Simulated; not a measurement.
## Run report: B5As4, single-point calculation

B5As4 (slab, 9 atoms in the cell), computed with DFT PBE, scalar-relativistic, plane waves, PAW, no spin polarisation.

The structure derives from an entry of the Crystallography Open Database. It belongs to a series of runs on one base structure; here: extra bands: 30. Figures and captions count atoms from 1; the log counts them from 0 in places.

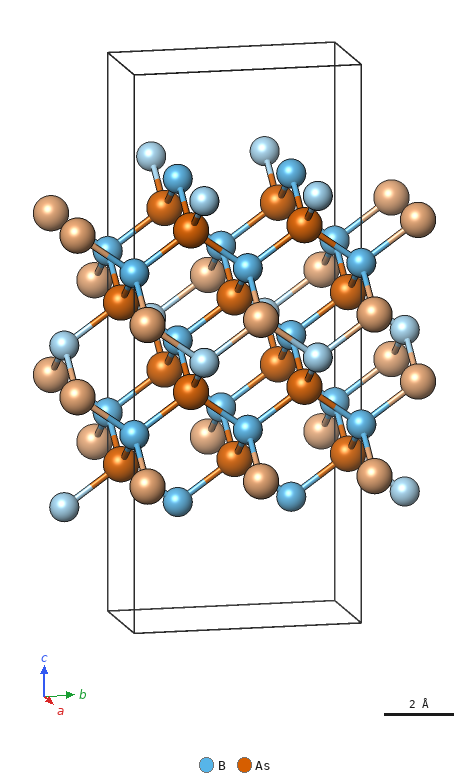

Figure 1. The structure as given in the input (ball-and-stick view of the 1 × 2 repeat of the cell, with the vacuum cut short, seen slightly off an axis; neighbours outside the cell are drawn fainter). Near neighbours in the crystal (not all of them lie inside the picture): B has 2 As at 2.08 Å; As has 4 B at 2.08 Å; B has 4 As at 2.08 Å.

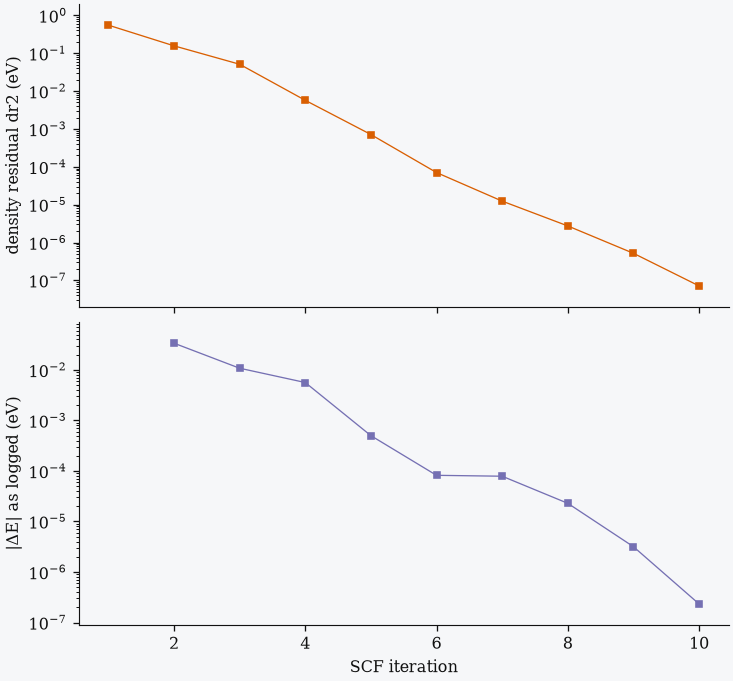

Figure 2. Convergence of the self-consistent field: density residual dr2 and size of the energy change against the SCF iteration. The residual falls at every step.

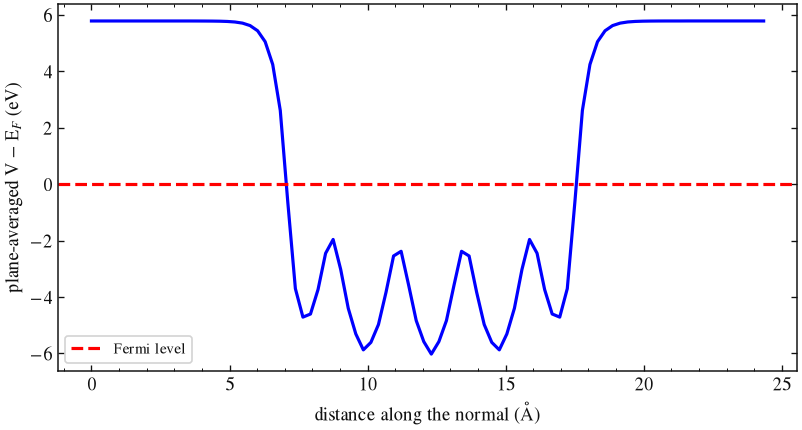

Figure 3. Plane average of the electrostatic potential energy of an electron across the cell, from the Fermi level. The vacuum level lies 5.79 eV above the Fermi level.

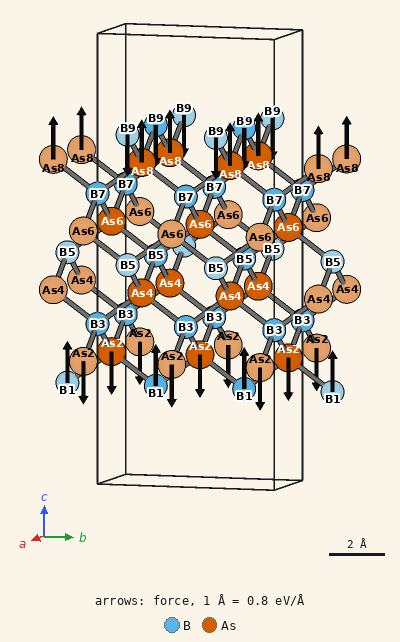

Figure 4. Forces on the atoms as black arrows (ball-and-stick view of the 1 × 2 repeat of the cell, with the vacuum cut short, seen slightly off an axis; neighbours outside the cell are drawn fainter; atoms are numbered from 1 in the order of the input). The largest act on As2, As8 (1.28 eV/Å); B1, B9 (1.24 eV/Å). The geometry is not a stationary point of this energy.

These pictures come from the run below.

### Input
```yaml
crystal:
  lattice:
    - [3.4003508741, 0.0, 0.0]
    - [0.0, 3.4003508741, 0.0]
    - [0.0, 0.0, 24.617644646]
  atoms:
    - { symbol: B, position: [0.5, 0.5, 0.3046595281] }
    - { symbol: As, position: [0.5, 0.0, 0.3534946461] }
    - { symbol: B, position: [0.0, 0.0, 0.402329764] }
    - { symbol: As, position: [0.0, 0.5, 0.451164882] }
    - { symbol: B, position: [0.5, 0.5, 0.5] }
    - { symbol: As, position: [0.5, 0.0, 0.548835118] }
    - { symbol: B, position: [0.0, 0.0, 0.597670236] }
    - { symbol: As, position: [0.0, 0.5, 0.6465053539] }
    - { symbol: B, position: [0.5, 0.5, 0.6953404719] }
basis:
  ecutwfc: 420
kpoints:
  mp_grid: { grid: [8, 8, 1] }
hamiltonian:
  xc: pbe
scf:
  occupations: { method: gaussian, width: 0.05 }
  n_extra_bands: 30
output:
  forces: true
  stress: true
  eigenvalues: true
efield:
  axis: 3
  dipole_correction: true
  ramp_width: 0.04
```

Run as:
```bash
dft run input.yaml --threads 1 --pin off --max-ram 2560MiB --backend cpu --events-out ev --progress --plain --runs-dir out
```

### The program's output
```
scf.n_extra_bands = 30 over 38 filled bands (N_el = 75.0): the run solves 68 bands
Engine: dft, x86_64-unknown-linux-gnu
Pseudopotentials: kind: paw
Pseudopotential: B, paw, valence charge 3, recommended cutoff 420 eV (normal), B.paw
Pseudopotential: As, paw, valence charge 15, recommended cutoff 420 eV (normal), As.paw
Functional definition: PBE
  parameter kappa = 0.804
  parameter beta = 0.06672455060314922
  exchange = pbe_x(kappa = kappa, mu = beta*pi^2/3)
  correlation = pbe_c(beta = beta)
Crystal: 9 atoms, lattice volume = 284.639 Å³
Basis set: ecut = 420 eV, 5575 PW (Γ), exchange–correlation on 48×48×360 points (8 copies of the dense FFT grid, shifted against one another)
Bands: 68, of which v1, the nominal top of the filled ones, is band 38 counted from 1 (37 counted from 0)
Symmetry: 4 space group operations
k-points: 25 of 64
Non-local potential: B, projectors of the file, l = 0: 2, l = 1: 2, l = 2: 1
Non-local potential: As, projectors of the file, l = 0: 2, l = 1: 2, l = 2: 3, l = 3: 1
PAW form: soft (Blöchl's): semilocal exchange-correlation on the pseudo side does not see the compensation charge
PAW one-centre angular grid: B, 110 points (default); XC on 64 Gauss nodes
PAW one-centre angular grid: As, 590 points (default); XC on 64 Gauss nodes
Initial density: superposition of atomic densities (neutral atoms: chi_scale 0, normalization atom), corrected by the library's trained network
Initial wavefunctions: pseudopotential atomic-orbital guess
Functional: x = pbe(κ = 0.804, μ = 0.2195149727645171), c = pbe(β = 0.06672455060314922)
SCF iter   1: F=—  HF=-20197.380143 eV  |F-HF|=—  |Δ(HF+E_count)|=         —  Δρ=4.39e-3  dr2=5.53e-1  ethr=1.77e-3  p=0.000 e·Å  D=5.22e-14 V/Å  ΔV_dip=-0.00 eV  dr2_dipole=2.57e-6  V_vac-E_F(+/−)=5.79/5.79 eV  ⟨swp⟩=6.2  Hψ=7678  notcnv=0  defer=270
efield: sawtooth ramp at fractional position 0.9800 (placed from the atoms, in the widest stretch of the axis that holds none; the zero of the levels goes with the place), width 0.0400; the density the first Hamiltonian is built on has a dipole p = 0.000 e·Å; the dipole correction subtracts the counter field D = 5.22e-14 V/Å, which shifts the + side's vacuum level by -0.00 eV against the − side's; the planar-averaged density in the ramp window peaks in size at 2.0e-5 e/Å³
preconditioner: auto → LDOS  [metal: Δε(μ)=0.042 eV  Ē_g=13.192 eV  σ=0.050 eV  W_gap=0.43  n_scr=52 (ndim 8)  ℏωp=13.0 eV  f_vac=0.498  D(μ)=6.52/eV (n_scr^D=42)  β→1.0]
SCF iter   2: F=—  HF=-20197.346327 eV  |F-HF|=—  |Δ(HF+E_count)|=   3.38e-2  Δρ=2.65e-3  dr2=1.57e-1  ethr=7.37e-4  p=0.000 e·Å  D=2.23e-5 V/Å  ΔV_dip=-0.00 eV  dr2_dipole=5.97e-6  V_vac-E_F(+/−)=5.75/5.75 eV  ⟨swp⟩=1.5  Hψ=2012  notcnv=0  defer=583
SCF iter   3: F=—  HF=-20197.335487 eV  |F-HF|=—  |Δ(HF+E_count)|=   1.08e-2  Δρ=1.67e-3  dr2=5.12e-2  ethr=2.10e-4  p=-0.000 e·Å  D=-5.89e-6 V/Å  ΔV_dip=0.00 eV  dr2_dipole=2.49e-7  V_vac-E_F(+/−)=5.75/5.75 eV  ⟨swp⟩=2.0  Hψ=1286  notcnv=0  defer=593
SCF iter   4: F=—  HF=-20197.329857 eV  |F-HF|=—  |Δ(HF+E_count)|=   5.63e-3  Δρ=6.23e-4  dr2=5.71e-3  ethr=6.83e-5  p=0.000 e·Å  D=1.63e-6 V/Å  ΔV_dip=-0.00 eV  dr2_dipole=8.63e-7  V_vac-E_F(+/−)=5.75/5.75 eV  ⟨swp⟩=2.0  Hψ=1452  notcnv=0  defer=593
SCF iter   5: F=—  HF=-20197.329357 eV  |F-HF|=—  |Δ(HF+E_count)|=   5.00e-4  Δρ=2.67e-4  dr2=7.13e-4  ethr=7.61e-6  p=0.000 e·Å  D=1.72e-6 V/Å  ΔV_dip=-0.00 eV  dr2_dipole=3.11e-8  V_vac-E_F(+/−)=5.76/5.76 eV  ⟨swp⟩=2.0  Hψ=1344  notcnv=0  defer=593
SCF iter   6: F=—  HF=-20197.329439 eV  |F-HF|=—  |Δ(HF+E_count)|=   8.20e-5  Δρ=1.17e-4  dr2=7.05e-5  ethr=9.51e-7  p=0.000 e·Å  D=3.21e-6 V/Å  ΔV_dip=-0.00 eV  dr2_dipole=1.96e-10  V_vac-E_F(+/−)=5.77/5.77 eV  ⟨swp⟩=2.0  Hψ=2050  notcnv=0  defer=593
SCF iter   7: F=—  HF=-20197.329518 eV  |F-HF|=—  |Δ(HF+E_count)|=   7.87e-5  Δρ=5.82e-5  dr2=1.24e-5  ethr=9.40e-8  p=0.000 e·Å  D=2.03e-6 V/Å  ΔV_dip=-0.00 eV  dr2_dipole=2.04e-8  V_vac-E_F(+/−)=5.78/5.78 eV  ⟨swp⟩=2.0  Hψ=2645  notcnv=0  defer=593
SCF iter   8: F=—  HF=-20197.329540 eV  |F-HF|=—  |Δ(HF+E_count)|=   2.29e-5  Δρ=2.36e-5  dr2=2.74e-6  ethr=1.65e-8  p=0.000 e·Å  D=1.05e-6 V/Å  ΔV_dip=-0.00 eV  dr2_dipole=3.04e-9  V_vac-E_F(+/−)=5.78/5.78 eV  ⟨swp⟩=2.0  Hψ=2055  notcnv=0  defer=593
SCF iter   9: F=—  HF=-20197.329544 eV  |F-HF|=—  |Δ(HF+E_count)|=   3.17e-6  Δρ=1.09e-5  dr2=5.19e-7  ethr=3.65e-9  p=0.000 e·Å  D=6.06e-7 V/Å  ΔV_dip=-0.00 eV  dr2_dipole=7.93e-10  V_vac-E_F(+/−)=5.79/5.79 eV  ⟨swp⟩=2.4  Hψ=1465  notcnv=0  defer=593
SCF iter  10: F=-20197.329544 eV  HF=-20197.329544 eV  |F-HF|=8.03e-8  |Δ(HF+E_count)|=   2.33e-7  Δρ=4.30e-6  dr2=7.13e-8  ethr=1.33e-10  p=0.000 e·Å  D=3.26e-7 V/Å  ΔV_dip=-0.00 eV  dr2_dipole=3.40e-10  V_vac-E_F(+/−)=5.79/5.79 eV  ⟨swp⟩=16.4  Hψ=11210  notcnv=0
SCF 1 converged in 10 iterations: F = -20197.329544 eV  dr2 = 7.13e-8
  greatest PAW one-centre occupation: 0.999 electrons in one spin orbital (limit 2), on the As atom at site 5 (counted from 0), in its partial waves of l = 2
SCF converged after 10 iterations
Free energy (F): -20197.329544 eV
Harris-Foulkes:  -20197.329544 eV  (|F-HF|=8.03e-8)
Internal energy: -20197.318611 eV  (E = F + TS)
E sigma→0 (E₀):  -20197.324077 eV
Entropy (-TS):   -0.010933 eV (-1.215 meV/atom)
Fermi energy:    1.220702 eV
Dipole field:    D = -0.000020 V/Å  (p = -0.000032 e·Å, saw-weighted, corrected)
Work function:   Φ+ = 5.7869 eV   Φ− = 5.7864 eV
Levels:          The Fermi level and band energies are counted from a zero that moves with the ramp; work functions are not
--- Per-component energies (eV) ---
  E_band       = -1563.515334
  E_kinetic    = 633.626952
  E_local      = -71166.479140  (includes V_loc(G=0)·N_el)
  E_nonlocal   = -2615.162522
  E_hartree    = 35587.621677
  E_xc         = -468.376788
  E_vxc        = -496.105457  (∫ρ·V_xc dr)
  E_paw        = -7739.302545  (= ΣΔE_a)
  E_vpaw       = 905.368277  (= ΣTr[D̂ρ^β])
  E_aug_tail   = 0.000024  (compensation charges beyond the density's cutoff)
  E_efield     = 0.000000  (sawtooth field / dipole correction)
  E_vefield    = 0.000000  (∫n·V_field dr)
  E_ewald      = 25570.753731
  E_smearing   = -0.010933  (= −TS)
  E_closure    = -0.000000  (closes the sum)
  Σ components = -20197.329544   (vs F -20197.329544, Δ=0.00e0)
--- Forces (eV/Å), atoms counted from 1 ---
  atom   1  B      0.00000000     0.00000000     1.23629810
  atom   2  As     0.00000000     0.00000000    -1.27636453
  atom   3  B      0.00000000     0.00000000     0.16713761
  atom   4  As     0.00000000     0.00000000    -0.18432280
  atom   5  B      0.00000000     0.00000000    -0.00000025
  atom   6  As     0.00000000     0.00000000     0.18432265
  atom   7  B      0.00000000     0.00000000    -0.16713885
  atom   8  As     0.00000000     0.00000000     1.27637020
  atom   9  B      0.00000000     0.00000000    -1.23629965
  max |Σ_I F_I| component: 2.48e-6 eV/Å
--- Stress (GPa, compression-positive) ---
       -0.796449       0.000000       0.000000
        0.000000      -0.796444       0.000000
        0.000000       0.000000      -1.713533
  P = ⅓ Tr σ = -1.1021 GPa (-11.021 kbar)
--- Band table (eV; the first three rows and the last of 25) ---
  k-point 0: bands = ["-34.8453", "-34.8429", "-34.8405", "-34.8405", "-34.8332", "-34.8332", "-34.8285", "-34.8258", "-34.8188", "-34.8160", "-34.6435", "-34.6435", "-34.6382", "-34.6382", "-34.6136", "-34.6136", "-34.6027", "-34.6027", "-34.5866", "-34.5866", "-13.9821", "-13.1826", "-12.0494", "-10.8161", "-6.8715", "-5.2854", "-3.2134", "-2.7529", "-2.7529", "-1.9469", "-1.9469", "-1.0199", "-0.7983", "-0.7983", "0.4466", "0.4466", "1.1884", "1.6413", "2.4848", "2.4965", "3.3394", "3.3590", "3.4654", "3.4654", "4.3132", "4.7009", "5.6618", "5.6618", "5.7330", "5.9214", "6.7985", "6.9628", "7.7723", "7.7723", "7.9686", "9.1614", "9.8436", "9.8436", "10.0272", "10.4728", "10.7325", "11.4984", "11.4984", "11.6811", "11.8409", "12.3165", "12.6343", "13.4427"]
  k-point 1: bands = ["-34.8441", "-34.8419", "-34.8406", "-34.8402", "-34.8339", "-34.8335", "-34.8279", "-34.8254", "-34.8189", "-34.8164", "-34.6440", "-34.6435", "-34.6381", "-34.6368", "-34.6140", "-34.6135", "-34.6024", "-34.6010", "-34.5870", "-34.5870", "-13.8168", "-13.0271", "-11.9167", "-10.7349", "-6.7990", "-5.4122", "-3.8767", "-3.3622", "-2.6109", "-2.5205", "-1.9451", "-1.8271", "-0.9588", "-0.7261", "-0.3393", "0.4180", "1.3597", "1.4162", "2.8291", "3.1073", "3.3934", "3.5558", "4.0428", "4.2361", "4.7023", "5.1866", "5.5131", "5.6562", "6.2733", "6.6338", "6.9555", "7.1314", "7.5296", "7.5531", "8.2831", "9.0065", "9.4057", "9.4490", "10.3876", "10.7322", "10.8795", "10.9042", "11.1496", "12.0682", "12.3032", "12.5976", "12.9173", "13.0031"]
  k-point 2: bands = ["-34.8417", "-34.8406", "-34.8395", "-34.8395", "-34.8356", "-34.8344", "-34.8261", "-34.8242", "-34.8194", "-34.8175", "-34.6450", "-34.6434", "-34.6381", "-34.6336", "-34.6150", "-34.6135", "-34.6016", "-34.5971", "-34.5879", "-34.5879", "-13.3310", "-12.5793", "-11.5628", "-10.6041", "-6.7664", "-6.0851", "-5.1776", "-4.2650", "-3.6418", "-2.8734", "-2.2021", "-1.8239", "-1.4970", "-0.7906", "-0.5627", "0.2693", "0.9659", "1.3352", "2.5088", "3.3466", "3.7907", "4.0919", "4.4272", "4.6378", "5.6738", "5.8699", "6.0225", "6.7116", "6.9861", "7.1335", "7.4489", "7.8049", "8.0960", "8.3757", "8.3979", "8.7291", "8.8168", "9.5978", "9.7558", "9.9722", "10.9093", "11.3897", "11.7109", "11.9528", "12.0320", "12.3804", "12.6673", "12.6762"]
  k-point 24: bands = ["-34.8450", "-34.8433", "-34.8353", "-34.8335", "-34.8271", "-34.8271", "-34.8247", "-34.8247", "-34.8198", "-34.8198", "-34.6458", "-34.6458", "-34.6293", "-34.6293", "-34.6160", "-34.6160", "-34.5920", "-34.5920", "-34.5889", "-34.5889", "-10.1124", "-10.1124", "-9.7966", "-9.7966", "-7.2867", "-7.2836", "-7.0437", "-5.8437", "-5.7273", "-3.9251", "-3.7300", "-3.7300", "-3.6821", "-3.2396", "-2.9365", "-2.9365", "0.8925", "0.8925", "0.9313", "1.2037", "3.3254", "3.7756", "3.7756", "3.9863", "5.5019", "5.8484", "6.0924", "6.0924", "7.0578", "9.2867", "9.2867", "9.3936", "10.1986", "11.2935", "11.2984", "11.2984", "12.1570", "12.1762", "12.1762", "12.4655", "12.9965", "12.9965", "13.0517", "13.2128", "13.2128", "13.2351", "13.4071", "13.4071"]
```

### Summary

- outcome: converged
- electrons treated: 75
- free energy: −20197.3295 eV
- work function, top face: 5.79 eV
- work function, bottom face: 5.79 eV
- Fermi energy: 1.221 eV
- gap on the k-point mesh: none (metallic)
- work function (upper face): 5.79 eV
- largest force (length of the vector): 1.276 eV/Å
- hardware: 1 thread of Intel Xeon @ 2.50GHz (Skylake/Cascade Lake), 189 GiB of memory available, shared host
- wall time: 81 s
- peak memory: 0.69 GiB
